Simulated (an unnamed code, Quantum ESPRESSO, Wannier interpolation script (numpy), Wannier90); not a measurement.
# Pd: Hall response at cheaper and tighter settings, part 2 of 2

Cheaper and tighter settings are run for Pd. Which results move, and what do they cost?

unnamed code; PBE, plane waves, spinors with spin–orbit coupling; Wannier interpolation.

So far. Step 8 (Self-consistent run, the unnamed code): The run, held to time reversal, converged; its Fermi energy lies at 19.81 eV on this program's zero. Step 8 (Self-consistent run, the unnamed code): Against the run before, the free energy moves by -62 meV an atom.

**9. Overlaps and projections**

Level of this step: PBE plane-wave DFT on spinors with spin-orbit coupling, norm-conserving fully relativistic potentials; Wannier functions (unnamed code).

The Wannier step is made anew for this run.

Trial orbitals: Pd 5s, Pd 5p and Pd 4d (18 spinor functions). The windows are counted from the Fermi energy of the run before: outer to 41.4 eV above it, frozen to 4.0 eV.

File input.yaml:

```yaml
crystal:
  lattice:
    - [0.0, 1.9465, 1.9465]
    - [1.9465, 0.0, 1.9465]
    - [1.9465, 1.9465, 0.0]
  atoms:
    - { symbol: Pd, position: [0.0, 0.0, 0.0] }
kpoints:
  mp_grid: { grid: [12, 12, 12] }
scf:
  occupations: { method: fermi_dirac, width: 0.05 }
  n_extra_bands: 10
  max_iter: 120
hamiltonian:
  xc: pbe
  pseudopotentials: { kind: nc_fr }
magnetization:
  noncollinear: true
  spin_orbit: true
basis:
  ecutwfc: 1120.0
checkpoint:
  read: ck
  post_process_only: true
output:
  wannier:
    kmesh: [7, 7, 7]
    projections:
      - { species: Pd, l: s, shell: 5 }
      - { species: Pd, l: p, shell: 5 }
      - { species: Pd, l: d, shell: 4 }
    seedname: w
    disentanglement: { window: [12.52, 61.18], frozen_window: [12.52, 23.81] }
```

Run with:

```bash
dft run input.yaml --threads 4 --pin off --max-ram 8192MiB --backend cpu --events-out ev --progress --plain --runs-dir out
```

Numbers of over 12 decimals in the logs are rounded to 6 here.

Output:

```text
Pd: the file doesn't list 5s, so it is added from the neutral free atom
Pd: the file doesn't list 5p, so it is added from the neutral free atom
[...]
Crystal: 1 atoms, lattice volume = 14.750 Å³
Basis set: ecut = 1120 eV, 1243 PW (Γ)
Bands: 28, of which v1, the nominal top of the filled ones, is band 18 counted from 1 (17 counted from 0)
Symmetry: 48 space group operations + 48 with time reversal
[...]
--- Band table (eV; the first three rows and the last of 72) ---
  k-point 0: bands = [... 14 lower, 17.1535, 17.1535, 18.6186, 18.6186, 18.6186, 18.6186, 37.2379, 37.2379, ... 6 higher]
  k-point 1: bands = [... 14 lower, 17.2043, 17.2043, 18.5636, 18.5636, 18.5980, 18.5980, 37.4744, 37.4744, ... 6 higher]
  k-point 2: bands = [... 14 lower, 17.3867, 17.3867, 18.4860, 18.4860, 18.6212, 18.6212, 37.1570, 37.1570, ... 6 higher]
  k-point 71: bands = [... 14 lower, 18.5115, 18.5115, 20.1170, 20.1170, 28.5430, 28.5430, 28.9145, 28.9145, ... 6 higher]
[key lines of the parts left out:]
Magnetization: |M| = 0.0000 μB,  M = (+0.0000, +0.0000, +0.0000) μB
Free energy (F): -3686.543353 eV
Fermi energy:    19.812221 eV
```

The job ended after 42 s (4 threads of Arm Neoverse N1, shared host; peak memory 1.3 GiB).

The run wrote the overlaps, projections and energies for the next step.

**10. Interpolation on dense meshes**

The script again builds its own model from the overlaps and sums it.

File berry.in:

```
seed = w
model = projections
fermi_energy = 19.81222
temperature = 300
threads = 4
electrons = 10
meshes = 42 42 42  91 91 91  140 140 140
reduce_mesh = true
outer_window = 12.52 59.99
frozen_window = 12.52 23.81
subspace_iterations = 15
spread_steps = 150
start = atomic
l_leaves_out = 2  # p shells of the metals
broadening = 0.1
bands_file = bands.tsv
path = 0 0 0  0.5 0 0.5  0.625 0.25 0.625  0.375 0.375 0.75  0 0 0  0.5 0.5 0.5
check_window = 1.5
```

Run with:

```bash
python berry.py berry.in
```

Output:

```text
Wannier interpolation of Berry-phase quantities

 bands 46, functions 18, k-points 343 (7 7 7), neighbours 8
 states in the outer window: 30 to 36; frozen: 10 to 12
 subspace: Omega_I = 14.0452 A^2 after 15 iterations; least singular value of the projections 3.50e-02; spread descent 18 steps; share on the trial orbitals 0.9910
 total spread 22.7959 A^2
   n      centre (A)                     spread (A^2)
   1    0.0000    0.0000    0.0000     1.6885
   2    0.0000    0.0000    0.0000     1.6885
   3    0.0000    0.0000    0.0000     2.1202
   4    0.0000    0.0000    0.0000     2.1202
   5    0.0000    0.0000    0.0000     2.1203
   6    0.0000    0.0000    0.0000     2.1203
[...]
sums are averaged over 96 operations of the point group (48 with time reversal)
 Fermi level of the model for 10 electrons at 300 K: 19.8280 eV (+16 meV from the typed one)

 bands on the path within 1.5 eV of the Fermi level: miss against the run's own, r.m.s. 8.1 meV, largest 70 meV (672 levels)
 model ready after 17 s

 anomalous Hall conductivity at the Fermi level (S/cm)
   mesh            T = 0: yz          zx          xy    |  T: yz          zx          xy       seconds   points summed
   42   42   42          0.0         0.0         0.0  |         0.0         0.0         0.0      21.2     74088
   91   91   91          0.0         0.0         0.0  |         0.0         0.0         0.0       8.5     28812
  140  140  140          0.0         0.0         0.0  |         0.0         0.0         0.0      24.8     87808
 mesh 42 42 42: spin Hall z:xy x:yz y:zx    1103.3    1103.3    1103.3; orbital     157.4     157.4     157.4; Nernst   0.000   0.000   0.000
 mesh 91 91 91: spin Hall z:xy x:yz y:zx    1106.0    1106.0    1106.0; orbital     157.8     157.8     157.8; Nernst   0.000   0.000   0.000
 mesh 140 140 140: spin Hall z:xy x:yz y:zx    1108.5    1108.5    1108.5; orbital     162.3     162.3     162.3; Nernst   0.000   0.000   0.000
 largest part removed by the averaging on the shifted mesh 42 42 42 (noise of model and mesh): ahc 0, shc 8, ohc 28

 at the Fermi level, T = 300 K: states below 10.000, density of states 2.475 /eV a cell
[...]
plasma energies xx yy zz (eV):    7.146    7.146    7.146
[...]
spin Hall conductivity ((hbar/e) S/cm); rows current, columns field
   x         0.0        0.0        0.0
             0.0        0.0     1108.5
             0.0    -1108.5        0.0
   y         0.0        0.0    -1108.5
             0.0        0.0        0.0
          1108.5        0.0        0.0
   z         0.0     1108.5        0.0
         -1108.5        0.0        0.0
             0.0        0.0        0.0
 orbital (atom-centred) Hall conductivity ((hbar/e) S/cm); rows current, columns field
   x         0.0        0.0        0.0
             0.0        0.0      162.3
             0.0     -162.3        0.0
   y         0.0        0.0     -162.3
             0.0        0.0        0.0
           162.3        0.0        0.0
   z         0.0      162.3        0.0
          -162.3        0.0        0.0
             0.0        0.0        0.0
[...]
done after 71 s
```

It took 72 s on 4 threads; peak memory 0.49 GiB.

The model follows the run's bands within 1.5 eV of the Fermi energy to 8.1 meV r.m.s. and 70 meV at worst, inside the 50 and 400 meV that were set as limits.

On the meshes from coarse to fine the spin Hall component z:xy at 300 K reads 1103, 1106 and 1108 (hbar/e) S/cm. The last step changes it by under 1 %, so at the Fermi energy the sum has settled for this model.

**11. Trends**

```tsv
run	spin Hall conductivity ((hbar/e) S/cm)	miss along the path near the Fermi energy, r.m.s. (eV)	core-minutes
780 eV, SCF 7×7×7, Wannier 5×5×5	1261	0.0248	-
890 eV, SCF 9×9×9, Wannier 6×6×6	1133	0.0183	-
1120 eV, SCF 12×12×12, Wannier 7×7×7	1108	0.00808	8.5
```

The runs together, line z:xy. Table of spin Hall conductivity, z:xy by shift of the Fermi energy, zero at the neutral filling; values in (hbar/e) S/cm:

```tsv
shift of the Fermi energy (eV)	780 eV, SCF 7×7×7, Wannier 5×5×5	890 eV, SCF 9×9×9, Wannier 6×6×6	1120 eV, SCF 12×12×12, Wannier 7×7×7
-1.50	-151	-124	-116
-1.25	-242	-200	-209
-1.00	181	193	182
-0.75	537	602	606
-0.50	1189	1330	1334
-0.25	1880	1716	1692
0.00	1261	1133	1108
0.25	622	573	578
0.50	327	303	307
0.75	252	236	240
1.00	204	192	196
1.25	170	161	164
1.50	144	136	139
```

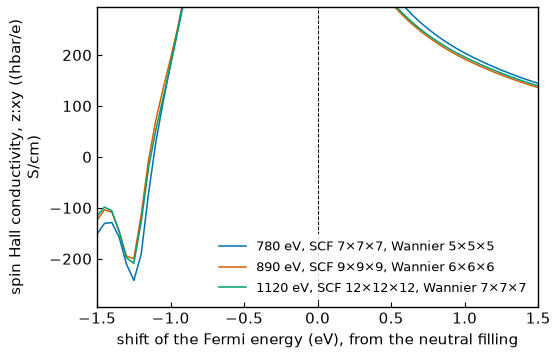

Spin Hall conductivity, z:xy, plotted against shift of the Fermi energy.

**12. Outcome**

```json
{"spin Hall conductivity z:xy, 780 eV, SCF 7×7×7, Wannier 5×5×5": "1261 (hbar/e) S/cm", "spin Hall conductivity z:xy, 890 eV, SCF 9×9×9, Wannier 6×6×6": "1133 (hbar/e) S/cm", "spin Hall conductivity z:xy, 1120 eV, SCF 12×12×12, Wannier 7×7×7": "1108 (hbar/e) S/cm"}
```

From the first to the last of the runs compared the spin Hall conductivity goes from 1261 to 1108 (hbar/e) S/cm; the last two runs agree within 3 %. The key l_leaves_out is set in some of the runs alone, so the orbital Hall values in their logs rest on different operators. Some of the Wannier steps also ran the program's own minimisation, which isn't used in the sums. Only the intrinsic part is computed; wherever there are carriers, scattering adds side-jump and skew parts of either sign.

[Logs and program files are shortened in this print: banners, set-up blocks, solver, clock and traceback lines can be left out without a mark of their own.]

[Logs are printed without paths, hosts, clocks, repeated set-up lines and the standing remarks that a program may print on its own settings, such as how far it seeks lower states.]

[Hosts, paths, dates, database ids (printed as entryN), source tags and the programs' standing remarks are cut or masked in the printed files.]

[Where a cell is said to come from a database of computed structures, the database is the Materials Project.]

[Lattice constants of own cells that a recipe calls measured were typed without a cited source.]

[This study's Quantum ESPRESSO runs used version 7.5.]
